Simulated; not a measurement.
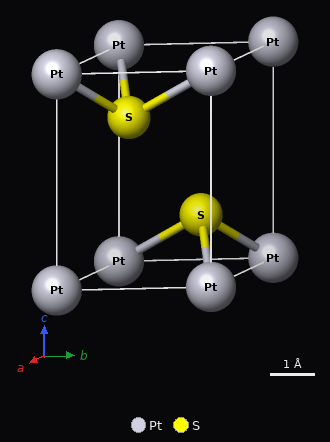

The structure (ball-and-stick view of the cell of the calculation, seen slightly off an axis). An atom can appear more than once, as a periodic image. Near neighbours in the periodic cell (some may lie outside the picture): Pt has 6 S at 2.40 Å; S has 3 Pt at 2.40 Å.

**Single-point calculation, with input and output: PtS2**

The run: single-point calculation of PtS2 (P-3m1, 3 atoms in the cell). Method and program: DFT PBE, scalar-relativistic, plane waves, PAW, no spin polarisation.

The structure derives from an entry of the Crystallography Open Database. Figures and captions count atoms from 1; the log counts them from 0 in places.

Input
```yaml
crystal:
  lattice:
    - [3.5431995404, 0.0, 0.0]
    - [-1.7715997703, 3.0685008127, 0.0]
    - [0.0, 0.0, 5.0388000919]
  atoms:
    - { symbol: Pt, position: [0.0, 0.0, 0.0] }
    - { symbol: S, position: [0.3333333333, 0.6666666667, 0.25] }
    - { symbol: S, position: [0.6666666667, 0.3333333333, 0.75] }
basis:
  ecutwfc: 420
  ecutrho_ratio: 4
kpoints:
  mp_grid: { grid: [8, 8, 6] }
hamiltonian:
  xc: pbe
scf:
  occupations: { method: gaussian, width: 0.05 }
output:
  forces: true
  stress: true
  eigenvalues: true
```

Run on 4 threads of Arm Neoverse N1, 24 GiB of memory available, shared host.

Command:
```bash
dft run input.yaml --threads 4 --pin off --max-ram 8192MiB --backend cpu --events-out ev --progress --plain --runs-dir out
```

Output
```
Engine: dft, aarch64-unknown-linux-gnu
Pseudopotentials: kind: paw
Pseudopotential: Pt, paw, valence charge 18, recommended cutoff 420 eV (normal), Pt.paw
Pseudopotential: S, paw, valence charge 6, recommended cutoff 420 eV (normal), S.paw
Functional definition: PBE
  parameter kappa = 0.804
  parameter beta = 0.06672455060314922
  exchange = pbe_x(kappa = kappa, mu = beta*pi^2/3)
  correlation = pbe_c(beta = beta)
Crystal: 3 atoms, lattice volume = 54.783 Å³
Basis set: ecut = 420 eV, 1043 PW (Γ), exchange–correlation on 48×48×72 points (8 copies of the dense FFT grid, shifted against one another)
Bands: 19, of which v1, the nominal top of the filled ones, is band 15 counted from 1 (14 counted from 0)
Symmetry: 12 space group operations
Space group: P-3m1 (ITA 164), of the structure as read, at distance tolerance 3.8e-5 Å
k-points: 50 of 384
Non-local potential: Pt, projectors of the file, l = 0: 3, l = 1: 2, l = 2: 2, l = 3: 1
Non-local potential: S, projectors of the file, l = 0: 2, l = 1: 2, l = 2: 2
PAW form: soft (Blöchl's): semilocal exchange-correlation on the pseudo side does not see the compensation charge
PAW one-centre angular grid: Pt, 590 points (default); XC on 64 Gauss nodes
PAW one-centre angular grid: S, 110 points (default); XC on 64 Gauss nodes
Initial density: superposition of atomic densities (neutral atoms: chi_scale 0, normalization atom), corrected by the library's trained network
Initial wavefunctions: pseudopotential atomic-orbital guess
Functional: x = pbe(κ = 0.804, μ = 0.2195149727645171), c = pbe(β = 0.06672455060314922)
SCF iter   1: F=—  HF=-14328.159396 eV  |F-HF|=—  |Δ(HF+E_count)|=         —  Δρ=3.09e-3  dr2=2.59e-3  ethr=1.77e-3  ⟨swp⟩=5.2  Hψ=4644  notcnv=0
preconditioner: auto → Resta (q_TF=auto, 2.468 Å⁻¹)  ε∞=7.1  [insulator: Δε(μ)=0.537 eV  Ē_g=9.539 eV  σ=0.050 eV  W_gap=1.00  n_scr=20 (ndim 8)  ℏωp=23.5 eV  f_vac=0.011  D(μ)=0.00/eV (n_scr^D=0)  ε∞_Penn≈7.1]
SCF iter   2: F=—  HF=-14328.160182 eV  |F-HF|=—  |Δ(HF+E_count)|=   7.85e-4  Δρ=1.53e-3  dr2=8.77e-4  ethr=8.65e-6  ⟨swp⟩=2.9  Hψ=2087  notcnv=0
SCF iter   3: F=—  HF=-14328.160446 eV  |F-HF|=—  |Δ(HF+E_count)|=   2.65e-4  Δρ=6.33e-4  dr2=2.14e-4  ethr=2.92e-6  ⟨swp⟩=2.0  Hψ=1313  notcnv=0
SCF iter   4: F=—  HF=-14328.160443 eV  |F-HF|=—  |Δ(HF+E_count)|=   3.58e-6  Δρ=1.43e-4  dr2=8.45e-6  ethr=7.12e-7  ⟨swp⟩=2.7  Hψ=1523  notcnv=0
SCF iter   5: F=—  HF=-14328.160517 eV  |F-HF|=—  |Δ(HF+E_count)|=   7.47e-5  Δρ=4.12e-5  dr2=1.29e-6  ethr=2.82e-8  ⟨swp⟩=2.0  Hψ=1378  notcnv=0
SCF iter   6: F=—  HF=-14328.160519 eV  |F-HF|=—  |Δ(HF+E_count)|=   1.21e-6  Δρ=1.33e-5  dr2=1.31e-7  ethr=4.31e-9  ⟨swp⟩=2.0  Hψ=1477  notcnv=0
SCF iter   7: F=-14328.160519 eV  HF=-14328.160519 eV  |F-HF|=4.82e-9  |Δ(HF+E_count)|=   8.97e-8  Δρ=2.26e-6  dr2=2.53e-9  ethr=3.33e-10  ⟨swp⟩=4.9  Hψ=3764  notcnv=0
SCF 1 converged in 7 iterations: F = -14328.160519 eV  dr2 = 2.53e-9
  greatest PAW one-centre occupation: 1.000 electrons in one spin orbital (limit 2), on the Pt atom at site 0 (counted from 0), in its partial waves of l = 0
```

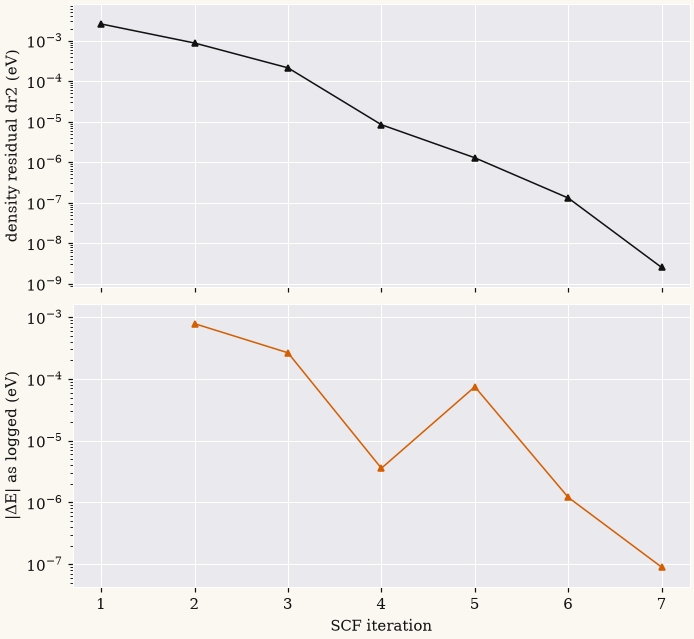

Convergence of the self-consistent field: density residual dr2 and size of the energy change against the SCF iteration. The residual falls at every step.

```
SCF converged after 7 iterations
Free energy (F): -14328.160519 eV
Harris-Foulkes:  -14328.160519 eV  (|F-HF|=4.82e-9)
Internal energy: -14328.160519 eV  (E = F + TS)
E sigma→0 (E₀):  -14328.160519 eV
Fermi energy:    11.356824 eV
--- Per-component energies (eV) ---
  E_band       = -313.911312
  E_kinetic    = 849.829396
  E_local      = -3002.148596  (includes V_loc(G=0)·N_el)
  E_nonlocal   = 255.430581
  E_hartree    = 1179.146295
  E_xc         = -455.892479
  E_vxc        = -477.646293  (∫ρ·V_xc dr)
  E_paw        = -10653.869979  (= ΣΔE_a)
  E_vpaw       = -297.667908  (= ΣTr[D̂ρ^β])
  E_aug_tail   = 0.000199  (compensation charges beyond the density's cutoff)
  E_ewald      = -2500.655934
  E_smearing   = -0.000000  (= −TS)
  E_closure    = -0.000000  (closes the sum)
  Σ components = -14328.160519   (vs F -14328.160519, Δ=0.00e0)
--- Forces (eV/Å), atoms counted from 1 ---
  atom   1  Pt    -0.00000000    -0.00000000    -0.00000000
  atom   2  S      0.00000000     0.00000000    -0.32662189
  atom   3  S     -0.00000000    -0.00000000     0.32662189
  max |Σ_I F_I| component: 2.31e-18 eV/Å
--- Stress (GPa, compression-positive) ---
        3.325532      -0.000000      -0.000000
       -0.000000       3.325532       0.000000
       -0.000000       0.000000       0.463237
  P = ⅓ Tr σ = 2.3714 GPa (23.714 kbar)
--- Band table (eV; the first three rows and the last of 50) ---
  k-point 0: bands = ["-88.3669", "-42.5771", "-42.5771", "-42.5248", "-4.1753", "-1.3435", "4.0324", "4.6429", "4.6429", "7.2884", "7.2884", "8.8635", "9.9669", "9.9669", "11.1034", "12.8716", "12.8716", "15.5832", "16.3377"]
  k-point 1: bands = ["-88.3669", "-42.5771", "-42.5771", "-42.5248", "-4.0829", "-1.5742", "4.3703", "4.6513", "4.6513", "7.2813", "7.2813", "8.7942", "9.8805", "9.8805", "10.7123", "13.0364", "13.0364", "15.7623", "16.8084"]
  k-point 2: bands = ["-88.3669", "-42.5771", "-42.5771", "-42.5248", "-3.8496", "-2.0508", "4.6681", "4.6681", "5.1196", "7.2681", "7.2681", "8.5081", "9.7227", "9.7227", "10.0699", "13.3696", "13.3696", "16.2486", "17.6540"]
  k-point 49: bands = ["-88.3665", "-42.5950", "-42.5893", "-42.5217", "-2.1489", "-1.9607", "4.3457", "4.8178", "5.5273", "6.4095", "6.7408", "7.4942", "7.7864", "9.0160", "9.1095", "12.8722", "13.2881", "17.4967", "18.0943"]
```

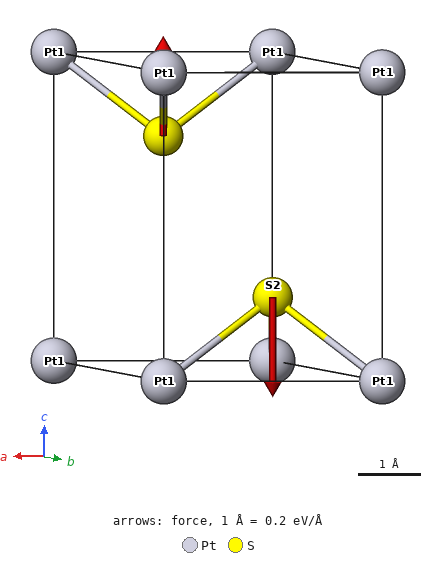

Forces on the atoms as red arrows (ball-and-stick view of the cell of the calculation, seen at an oblique angle; atoms are numbered from 1 in the order of the input). The largest act on S2, S3 (0.33 eV/Å). The geometry is not a stationary point of this energy.

Key numbers

| quantity | value |
| --- | --- |
| outcome | converged |
| space group (tolerance 0.01 Å) | P-3m1 (164) |
| electrons treated | 30 |
| free energy | −14328.1605 eV |
| Fermi energy | 11.357 eV |
| gap on the k-point mesh | 0.52 eV |
| pressure | 2.37 GPa |
| largest force (length of the vector) | 0.327 eV/Å |
| wall time | 1.4 s (CPU time 4.7 s) |
| peak memory | 0.36 GiB |

Notes

Spin–orbit coupling is left out, which matters for Pt.
